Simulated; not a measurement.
# Geometry relaxation, with input and output: ZnAgH₂ (part 1 of 2)

ZnAgH₂ (P-6m2, 4 atoms in the cell), computed with DFT PBE, scalar-relativistic, plane waves, PAW, no spin polarisation.

The structure derives from a Materials Project entry. It belongs to a series of runs on one base structure; here: 2 H put on empty site 1 of 1 host cells, relaxed.

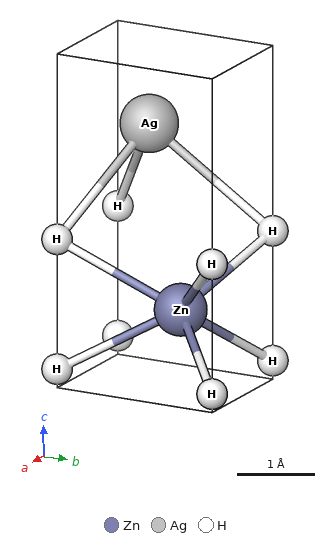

*The starting structure (ball-and-stick view of the reduced cell, seen slightly off an axis).*

### Input
```yaml
crystal:
  lattice:
    - [2.5309832283, -1.4613240505, 0.0082823653]
    - [2.5309832283, 1.4613240505, 0.0082823653]
    - [-0.0148379304, 0.0, 4.4378352262]
  atoms:
    - { symbol: Zn, position: [0.3333281331, 0.3333281331, 0.2500004981] }
    - { symbol: Ag, position: [0.6666678669, 0.6666678669, 0.7500005019] }
    - { symbol: H, position: [0.0, 0.0, 0.4444444444] }
    - { symbol: H, position: [0.0, 0.9999843992, 0.0555565518] }
basis:
  ecutwfc: 420
kpoints:
  mp_grid: { grid: [6, 6, 4] }
hamiltonian:
  xc: pbe
scf:
  occupations: { method: gaussian, width: 0.1 }
output:
  forces: true
  stress: true
  eigenvalues: true
relax:
  adjacent_minimum: "off"
  f_tol: 0.0325
  max_steps: 70
  cell: { stress_tol: 0.24 }
```

Machine: 2 threads of AMD EPYC (Zen 4), 16 GiB of memory available, shared host.

Command:
```bash
dft run input.yaml --threads 2 --pin off --max-ram 5120MiB --backend cpu --events-out ev --progress --plain --runs-dir out
```

### What the program printed
```
Warning: the atoms were moved onto the symmetric positions of the space group found under crystal.symmetry.tolerance 1.0e-5 (fractional; no operation is sought that the atoms, as they stand in a round, miss by more than twice it, and no atom is moved by as much as it), and the run uses the moved positions. Before a round's move an operation carried an atom to 3.42e-5 Å from where it should land, the largest such distance. Atom 3 (counting from 0) moved farthest, by 1.71e-5 Å; the longest move in fractions of the cell, of whichever atom, is 0.82 of the tolerance, in 1 round. To run the atoms as typed, lower crystal.symmetry.tolerance until the operations that they miss are no longer found, or set crystal.symmetry.detect: false (a key that needs symmetry detection or time reversal refuses this as the deck is read). The positions used, in the order of the run's atom list: position: [0.33333008319999996, 0.33332618299999994, 0.2500004981]; position: [0.666669817, 0.6666659168, 0.7500005019]; position: [1.950100000005367e-6, -1.950099999981081e-6, 0.4444444444]; position: [-5.850299999988345e-6, 0.9999902495, 0.0555565518];
Warning: 4 symmetry operations that the atoms keep within the bar at which the run's group was sought (crystal.symmetry.tolerance 1.0e-5, or twice it) were not taken beside the 2 unitary ones that the detection took (of a slab, those that keep its plane). If the more symmetric cell is meant, write the vectors of crystal.lattice to more decimals, or, with the positions in fractional coordinates, give it by lengths and angles (which lays the cell in the standard orientation, to which the deck's other Cartesian keys then refer), with the lengths that are meant to be equal typed equal, the angles likewise, and each angle that the symmetry fixes typed at its exact value (of a frozen-density pass: in the run whose state it reads). The detection then takes those 4 too, where the atoms keep them as a group. The lattice (crystal.lattice as typed, or as saved on a frozen-density pass laid at its state's geometry) misses each of them by more than the tolerance, the farthest off changing a squared length by the fraction 9.4e-5. The run does not impose them: its cell is that one, or, where this deck is also told that its lattice was moved onto its group, that cell laid onto the operations that were taken. If the cell is strained on purpose, what lies past the tolerance is rightly left out.
Engine: dft, x86_64-unknown-linux-gnu
Pseudopotentials: kind: paw
Pseudopotential: Zn, paw, valence charge 12, recommended cutoff 420 eV (normal), Zn.paw
Pseudopotential: Ag, paw, valence charge 19, recommended cutoff 420 eV (normal), Ag.paw
Pseudopotential: H, paw, valence charge 1, recommended cutoff 420 eV (normal), H.paw
Functional definition: PBE
  parameter kappa = 0.804
  parameter beta = 0.06672455060314922
  exchange = pbe_x(kappa = kappa, mu = beta*pi^2/3)
  correlation = pbe_c(beta = beta)
Crystal: 4 atoms, lattice volume = 32.828 Å³
Basis set: ecut = 420 eV, 627 PW (Γ), exchange–correlation on 40×40×60 points (8 copies of the dense FFT grid, shifted against one another)
Bands: 21, of which v1, the nominal top of the filled ones, is band 17 counted from 1 (16 counted from 0)
Symmetry: 2 space group operations
Space group: Cm (ITA 8), of the structure as read, at distance tolerance 3.2e-5 Å
k-points: 47 of 144 (time reversal used)
Non-local potential: Zn, projectors of the file, l = 0: 2, l = 1: 2, l = 2: 3, l = 3: 1
Non-local potential: Ag, projectors of the file, l = 0: 3, l = 1: 2, l = 2: 2, l = 3: 1
Non-local potential: H, projectors of the file, l = 0: 2, l = 1: 1
PAW form: soft (Blöchl's): semilocal exchange-correlation on the pseudo side does not see the compensation charge
PAW one-centre angular grid: Zn, 590 points (default); XC on 64 Gauss nodes
PAW one-centre angular grid: Ag, 590 points (default); XC on 64 Gauss nodes
PAW one-centre angular grid: H, 110 points (default); XC on 64 Gauss nodes
Initial density: superposition of atomic densities (neutral atoms: chi_scale 0, normalization atom), corrected by the library's trained network
Initial wavefunctions: pseudopotential atomic-orbital guess
Functional: x = pbe(κ = 0.804, μ = 0.2195149727645171), c = pbe(β = 0.06672455060314922)
SCF iter   1: F=—  HF=-10938.630563 eV  |F-HF|=—  |Δ(HF+E_count)|=         —  Δρ=4.53e-3  dr2=5.39e-3  ethr=1.77e-3  ⟨swp⟩=5.4  Hψ=4248  notcnv=0
preconditioner: auto → none  [insulator: Δε(μ)=0.129 eV  Ē_g=12.273 eV  σ=0.100 eV  W_gap=0.62  n_scr=8 (ndim 8)  ℏωp=32.4 eV  f_vac=0.000  D(μ)=0.90/eV (n_scr^D=2)  ε∞_Penn≈8.0]
SCF iter   2: F=—  HF=-10938.630567 eV  |F-HF|=—  |Δ(HF+E_count)|=   3.18e-6  Δρ=1.89e-3  dr2=6.74e-4  ethr=1.63e-5  ⟨swp⟩=2.1  Hψ=1811  notcnv=0
SCF iter   3: F=—  HF=-10938.630665 eV  |F-HF|=—  |Δ(HF+E_count)|=   9.88e-5  Δρ=1.04e-3  dr2=2.87e-4  ethr=2.04e-6  ⟨swp⟩=2.0  Hψ=1514  notcnv=0
SCF iter   4: F=—  HF=-10938.630594 eV  |F-HF|=—  |Δ(HF+E_count)|=   7.18e-5  Δρ=2.51e-4  dr2=1.60e-5  ethr=8.69e-7  ⟨swp⟩=2.0  Hψ=1472  notcnv=0
SCF iter   5: F=—  HF=-10938.630611 eV  |F-HF|=—  |Δ(HF+E_count)|=   1.74e-5  Δρ=1.04e-4  dr2=2.60e-6  ethr=4.86e-8  ⟨swp⟩=2.2  Hψ=1398  notcnv=0
SCF iter   6: F=—  HF=-10938.630610 eV  |F-HF|=—  |Δ(HF+E_count)|=   5.28e-7  Δρ=3.22e-5  dr2=1.63e-7  ethr=7.89e-9  ⟨swp⟩=2.1  Hψ=1525  notcnv=0
SCF iter   7: F=-10938.630610 eV  HF=-10938.630610 eV  |F-HF|=3.11e-9  |Δ(HF+E_count)|=   6.99e-8  Δρ=6.40e-6  dr2=5.75e-9  ethr=3.03e-10  ⟨swp⟩=5.3  Hψ=3881  notcnv=0
SCF 1 converged in 7 iterations: F = -10938.630610 eV  dr2 = 5.75e-9
  greatest PAW one-centre occupation: 1.000 electrons in one spin orbital (limit 2), on the Ag atom at site 1 (counted from 0), in its partial waves of l = 0
relax step   1: F+E_penalty+E_count = -10938.63061049 eV  Δ(F+E_penalty+E_count) = +0.000e0 eV  max|allowed force component| = 7.293e-1 eV/Å  Δτ_max = 0.0000 Å  P = +29.364 GPa  Ω = 32.828 Å³  (7 SCF iters, dr2 threshold 1.00e-7 eV, accepted)
Crystal: 4 atoms, lattice volume = 37.599 Å³
Basis set: ecut = 420 eV, 735 PW (Γ), exchange–correlation on 40×40×60 points (8 copies of the dense FFT grid, shifted against one another)
Initial density: handed on by an earlier stage of this run
Initial wavefunctions: those handed on with the density
iter 1 solved again at ethr=5.26e-4 eV; its pass at ethr=3.10e-3 eV (dr2=1.74e-1 eV) is discarded
SCF iter   1: F=—  HF=-10939.255748 eV  |F-HF|=—  |Δ(HF+E_count)|=         —  Δρ=1.78e-2  dr2=1.74e-1  ethr=5.26e-4  ⟨swp⟩=1.1  Hψ=6350  notcnv=0
preconditioner: auto → none  [insulator: Δε(μ)=0.136 eV  Ē_g=11.503 eV  σ=0.100 eV  W_gap=0.66  n_scr=8 (ndim 8)  ℏωp=30.3 eV  f_vac=0.000  D(μ)=1.05/eV (n_scr^D=2)  ε∞_Penn≈7.9]
SCF iter   2: F=—  HF=-10939.221821 eV  |F-HF|=—  |Δ(HF+E_count)|=   3.39e-2  Δρ=1.34e-2  dr2=7.27e-2  ethr=5.26e-4  ⟨swp⟩=3.0  Hψ=1906  notcnv=0
SCF iter   3: F=—  HF=-10939.203069 eV  |F-HF|=—  |Δ(HF+E_count)|=   1.88e-2  Δρ=2.52e-3  dr2=1.78e-3  ethr=2.20e-4  ⟨swp⟩=2.1  Hψ=1768  notcnv=0  defer=12
SCF iter   4: F=—  HF=-10939.202312 eV  |F-HF|=—  |Δ(HF+E_count)|=   7.57e-4  Δρ=6.07e-4  dr2=8.98e-5  ethr=5.41e-6  ⟨swp⟩=2.3  Hψ=1688  notcnv=0  defer=12
SCF iter   5: F=—  HF=-10939.202322 eV  |F-HF|=—  |Δ(HF+E_count)|=   1.02e-5  Δρ=1.55e-4  dr2=4.35e-6  ethr=2.72e-7  ⟨swp⟩=2.0  Hψ=1422  notcnv=0  defer=12
SCF iter   6: F=—  HF=-10939.202324 eV  |F-HF|=—  |Δ(HF+E_count)|=   1.58e-6  Δρ=3.86e-5  dr2=2.42e-7  ethr=1.21e-9  ⟨swp⟩=7.7  Hψ=5302  notcnv=0
SCF iter   7: F=-10939.202324 eV  HF=-10939.202324 eV  |F-HF|=1.10e-8  |Δ(HF+E_count)|=   3.18e-7  Δρ=1.05e-5  dr2=2.71e-8  ethr=7.32e-10  ⟨swp⟩=4.7  Hψ=3903  notcnv=0
SCF 2 converged in 7 iterations: F = -10939.202324 eV  dr2 = 2.71e-8
relax step   2: F+E_penalty+E_count = -10939.20232381 eV  Δ(F+E_penalty+E_count) = -5.717e-1 eV  max|allowed force component| = 4.687e-1 eV/Å  Δτ_max = 0.0488 Å  P = +7.974 GPa  Ω = 37.599 Å³  energy of the carried Pulay correction = -7.722e-3 eV  (7 SCF iters, dr2 threshold 4.00e-7 eV, accepted)
Crystal: 4 atoms, lattice volume = 39.726 Å³
Basis set: ecut = 420 eV, 783 PW (Γ), exchange–correlation on 40×40×60 points (8 copies of the dense FFT grid, shifted against one another)
iter 1 solved again at ethr=8.78e-5 eV; its pass at ethr=3.10e-3 eV (dr2=2.90e-2 eV) is discarded
SCF iter   1: F=—  HF=-10939.332541 eV  |F-HF|=—  |Δ(HF+E_count)|=         —  Δρ=8.06e-3  dr2=3.01e-2  ethr=8.78e-5  ⟨swp⟩=2.0  Hψ=6114  notcnv=0
preconditioner: auto → none  [insulator: Δε(μ)=0.198 eV  Ē_g=11.036 eV  σ=0.100 eV  W_gap=0.83  n_scr=8 (ndim 8)  ℏωp=29.5 eV  f_vac=0.000  D(μ)=0.26/eV (n_scr^D=0)  ε∞_Penn≈8.1]
SCF iter   2: F=—  HF=-10939.326254 eV  |F-HF|=—  |Δ(HF+E_count)|=   6.29e-3  Δρ=4.70e-3  dr2=9.07e-3  ethr=8.78e-5  ⟨swp⟩=2.0  Hψ=1760  notcnv=0
SCF iter   3: F=—  HF=-10939.324011 eV  |F-HF|=—  |Δ(HF+E_count)|=   2.24e-3  Δρ=1.71e-3  dr2=1.04e-3  ethr=2.75e-5  ⟨swp⟩=2.2  Hψ=1688  notcnv=0
SCF iter   4: F=—  HF=-10939.323790 eV  |F-HF|=—  |Δ(HF+E_count)|=   2.21e-4  Δρ=8.64e-4  dr2=1.77e-4  ethr=3.16e-6  ⟨swp⟩=2.0  Hψ=1521  notcnv=0
SCF iter   5: F=—  HF=-10939.323776 eV  |F-HF|=—  |Δ(HF+E_count)|=   1.42e-5  Δρ=1.92e-4  dr2=6.25e-6  ethr=5.36e-7  ⟨swp⟩=2.1  Hψ=1349  notcnv=0
SCF iter   6: F=—  HF=-10939.323776 eV  |F-HF|=—  |Δ(HF+E_count)|=   3.94e-7  Δρ=6.32e-5  dr2=5.70e-7  ethr=1.89e-8  ⟨swp⟩=2.1  Hψ=1708  notcnv=0
SCF iter   7: F=-10939.323776 eV  HF=-10939.323776 eV  |F-HF|=6.67e-9  |Δ(HF+E_count)|=   3.08e-7  Δρ=8.27e-6  dr2=1.31e-8  ethr=1.21e-9  ⟨swp⟩=6.4  Hψ=4529  notcnv=0
SCF 3 converged in 7 iterations: F = -10939.323776 eV  dr2 = 1.31e-8
relax step   3: F+E_penalty+E_count = -10939.32377612 eV  Δ(F+E_penalty+E_count) = -1.215e-1 eV  max|allowed force component| = 6.974e-3 eV/Å  Δτ_max = 0.1072 Å  P = +2.502 GPa  Ω = 39.726 Å³  energy of the carried Pulay correction = -1.084e-2 eV  (7 SCF iters, dr2 threshold 4.00e-7 eV, accepted)
Crystal: 4 atoms, lattice volume = 41.378 Å³
Basis set: ecut = 420 eV, 795 PW (Γ), exchange–correlation on 40×40×60 points (8 copies of the dense FFT grid, shifted against one another)
iter 1 solved again at ethr=3.94e-5 eV; its pass at ethr=3.10e-3 eV (dr2=1.30e-2 eV) is discarded
SCF iter   1: F=—  HF=-10939.333205 eV  |F-HF|=—  |Δ(HF+E_count)|=         —  Δρ=4.60e-3  dr2=1.33e-2  ethr=3.94e-5  ⟨swp⟩=2.0  Hψ=5976  notcnv=0
preconditioner: auto → none  [insulator: Δε(μ)=0.115 eV  Ē_g=10.760 eV  σ=0.100 eV  W_gap=0.57  n_scr=8 (ndim 8)  ℏωp=28.9 eV  f_vac=0.000  D(μ)=0.58/eV (n_scr^D=2)  ε∞_Penn≈8.2]
SCF iter   2: F=—  HF=-10939.330968 eV  |F-HF|=—  |Δ(HF+E_count)|=   2.24e-3  Δρ=3.76e-3  dr2=6.41e-3  ethr=3.94e-5  ⟨swp⟩=2.5  Hψ=1603  notcnv=0
SCF iter   3: F=—  HF=-10939.329317 eV  |F-HF|=—  |Δ(HF+E_count)|=   1.65e-3  Δρ=5.57e-4  dr2=1.15e-4  ethr=1.94e-5  ⟨swp⟩=2.1  Hψ=1656  notcnv=0
SCF iter   4: F=—  HF=-10939.329310 eV  |F-HF|=—  |Δ(HF+E_count)|=   6.80e-6  Δρ=3.29e-4  dr2=3.00e-5  ethr=3.47e-7  ⟨swp⟩=2.1  Hψ=1684  notcnv=0
SCF iter   5: F=—  HF=-10939.329301 eV  |F-HF|=—  |Δ(HF+E_count)|=   9.22e-6  Δρ=7.03e-5  dr2=1.59e-6  ethr=9.10e-8  ⟨swp⟩=2.0  Hψ=1400  notcnv=0
SCF iter   6: F=-10939.329301 eV  HF=-10939.329301 eV  |F-HF|=6.04e-8  |Δ(HF+E_count)|=   2.77e-7  Δρ=2.22e-5  dr2=1.20e-7  ethr=1.21e-9  ⟨swp⟩=6.6  Hψ=4627  notcnv=0
SCF 4 converged in 6 iterations: F = -10939.329301 eV  dr2 = 1.20e-7
relax step   4: F+E_penalty+E_count = -10939.32930090 eV  Δ(F+E_penalty+E_count) = -5.525e-3 eV  max|allowed force component| = 1.528e-2 eV/Å  Δτ_max = 0.0039 Å  P = -1.062 GPa  Ω = 41.378 Å³  energy of the carried Pulay correction = -1.314e-2 eV  (6 SCF iters, dr2 threshold 4.00e-7 eV, accepted)
Crystal: 4 atoms, lattice volume = 40.878 Å³
Basis set: ecut = 420 eV, 791 PW (Γ), exchange–correlation on 40×40×60 points (8 copies of the dense FFT grid, shifted against one another)
iter 1 solved again at ethr=3.56e-6 eV; its pass at ethr=3.10e-3 eV (dr2=1.18e-3 eV) is discarded
SCF iter   1: F=—  HF=-10939.332105 eV  |F-HF|=—  |Δ(HF+E_count)|=         —  Δρ=1.40e-3  dr2=1.17e-3  ethr=3.56e-6  ⟨swp⟩=2.0  Hψ=5791  notcnv=0
preconditioner: auto → none  [insulator: Δε(μ)=0.124 eV  Ē_g=10.776 eV  σ=0.100 eV  W_gap=0.61  n_scr=8 (ndim 8)  ℏωp=29.0 eV  f_vac=0.000  D(μ)=0.54/eV (n_scr^D=2)  ε∞_Penn≈8.3]
SCF iter   2: F=—  HF=-10939.331939 eV  |F-HF|=—  |Δ(HF+E_count)|=   1.66e-4  Δρ=1.17e-3  dr2=6.04e-4  ethr=3.55e-6  ⟨swp⟩=2.5  Hψ=1600  notcnv=0
SCF iter   3: F=—  HF=-10939.331779 eV  |F-HF|=—  |Δ(HF+E_count)|=   1.60e-4  Δρ=1.64e-4  dr2=8.90e-6  ethr=1.83e-6  ⟨swp⟩=2.0  Hψ=1279  notcnv=0
SCF iter   4: F=—  HF=-10939.331801 eV  |F-HF|=—  |Δ(HF+E_count)|=   2.23e-5  Δρ=9.71e-5  dr2=2.39e-6  ethr=2.70e-8  ⟨swp⟩=2.0  Hψ=1711  notcnv=0
SCF iter   5: F=-10939.331800 eV  HF=-10939.331800 eV  |F-HF|=5.27e-8  |Δ(HF+E_count)|=   7.82e-7  Δρ=1.91e-5  dr2=1.09e-7  ethr=1.21e-9  ⟨swp⟩=4.1  Hψ=4799  notcnv=0
SCF 5 converged in 5 iterations: F = -10939.331800 eV  dr2 = 1.09e-7
relax step   5: F+E_penalty+E_count = -10939.33180008 eV  Δ(F+E_penalty+E_count) = -2.499e-3 eV  max|allowed force component| = 6.217e-3 eV/Å  Δτ_max = 0.0011 Å  P = -0.063 GPa  Ω = 40.878 Å³  energy of the carried Pulay correction = -1.245e-2 eV  (5 SCF iters, dr2 threshold 4.00e-7 eV, accepted)
Basis set: ecut = 420 eV, 791 PW (Γ), exchange–correlation on 48×48×64 points (8 copies of the dense FFT grid, shifted against one another)
Initial wavefunctions: pseudopotential atomic-orbital guess (no wavefunctions were taken with the density)
iter 1 solved again at ethr=2.03e-7 eV; its pass at ethr=3.10e-3 eV (dr2=6.69e-5 eV) is discarded
SCF iter   1: F=—  HF=-10939.341145 eV  |F-HF|=—  |Δ(HF+E_count)|=         —  Δρ=1.75e-3  dr2=5.12e-5  ethr=2.03e-7  ⟨swp⟩=3.0  Hψ=6563  notcnv=0
preconditioner: auto → none  [insulator: Δε(μ)=0.122 eV  Ē_g=10.786 eV  σ=0.100 eV  W_gap=0.60  n_scr=8 (ndim 8)  ℏωp=29.0 eV  f_vac=0.000  D(μ)=0.54/eV (n_scr^D=2)  ε∞_Penn≈8.2]
SCF iter   2: F=—  HF=-10939.344219 eV  |F-HF|=—  |Δ(HF+E_count)|=   3.07e-3  Δρ=8.72e-4  dr2=1.23e-5  ethr=1.55e-7  ⟨swp⟩=2.1  Hψ=1386  notcnv=0
SCF iter   3: F=—  HF=-10939.345222 eV  |F-HF|=—  |Δ(HF+E_count)|=   1.00e-3  Δρ=1.21e-4  dr2=2.13e-6  ethr=3.72e-8  ⟨swp⟩=2.0  Hψ=1547  notcnv=0
SCF iter   4: F=—  HF=-10939.345222 eV  |F-HF|=—  |Δ(HF+E_count)|=   2.86e-8  Δρ=4.50e-5  dr2=2.46e-7  ethr=6.44e-9  ⟨swp⟩=2.0  Hψ=1536  notcnv=0
SCF iter   5: F=—  HF=-10939.345224 eV  |F-HF|=—  |Δ(HF+E_count)|=   1.30e-6  Δρ=1.09e-5  dr2=1.81e-8  ethr=7.47e-10  ⟨swp⟩=2.0  Hψ=1549  notcnv=0
SCF iter   6: F=—  HF=-10939.345224 eV  |F-HF|=—  |Δ(HF+E_count)|=   5.40e-8  Δρ=3.57e-6  dr2=1.42e-9  ethr=5.47e-11  ⟨swp⟩=2.0  Hψ=1533  notcnv=0
SCF iter   7: F=-10939.345224 eV  HF=-10939.345224 eV  |F-HF|=2.15e-10  |Δ(HF+E_count)|=   5.94e-9  Δρ=9.14e-7  dr2=1.03e-10  ethr=2.79e-12  ⟨swp⟩=3.9  Hψ=3066  notcnv=0
SCF 6 converged in 7 iterations: F = -10939.345224 eV  dr2 = 1.03e-10
relax step   6: F+E_penalty+E_count = -10939.34522366 eV  Δ(F+E_penalty+E_count) = -1.342e-2 eV  max|allowed force component| = 1.876e-3 eV/Å  Δτ_max = 0.0000 Å  P = +0.116 GPa  Ω = 40.878 Å³  stress off target by 1.66e-1 GPa  SCF on the basis re-selected at this cell (its energy is not comparable with the rows above)  (7 SCF iters)
```

The PBE cell relaxation behind this (4 atoms in its input) took 7 s of wall time on 2 threads of AMD EPYC 9R14 (Zen 4). The machine was shared, and the program was a development build.
